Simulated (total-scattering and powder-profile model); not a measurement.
# Pair distribution function of CrB

CrB (space group Cmcm, No. 63), with a = 2.969 Å, b = 7.858 Å and c = 2.932 Å. G(r) = 4πr(ρ(r) − ρ₀) was simulated for neutrons from the atoms' positions and thermal motion, cut at Q = 25 Å⁻¹ as a measurement would be.

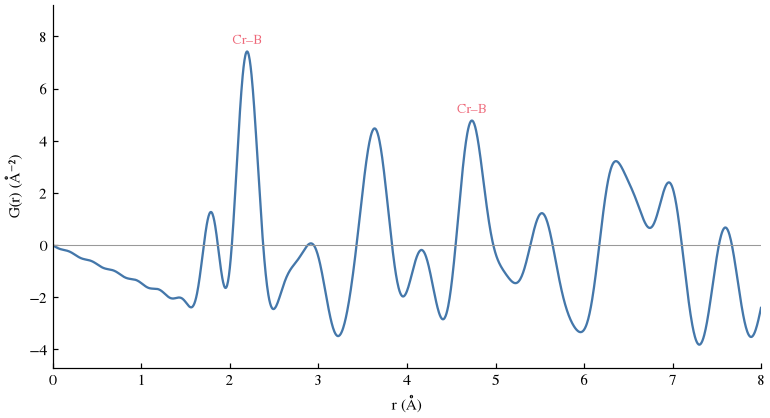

The first peak, at 1.79 Å, comes from B–B pairs: in the structure B has two B neighbours at 1.79 Å. Next come Cr–B pairs at 2.18 to 2.28 Å. Below the first distance there are no pairs, so G(r) falls along −4πρ₀r, here with ρ₀ = 0.117 atoms/Å³; the ripples on that line and between the peaks come from the cut at Q = 25 Å⁻¹.

| pair | distance (Å) | neighbours per first atom |
| --- | --- | --- |
| B–B | 1.79 | 2 |
| Cr–B | 2.18 to 2.28 | 7 |
| Cr–Cr | 2.67 to 2.70 | 6 |
| B–B | 2.93 to 2.97 | 4 |
| Cr–Cr | 2.93 to 2.97 | 4 |
| B–B | 3.47 to 3.58 | 8 |
| Cr–B | 3.61 to 3.75 | 10 |
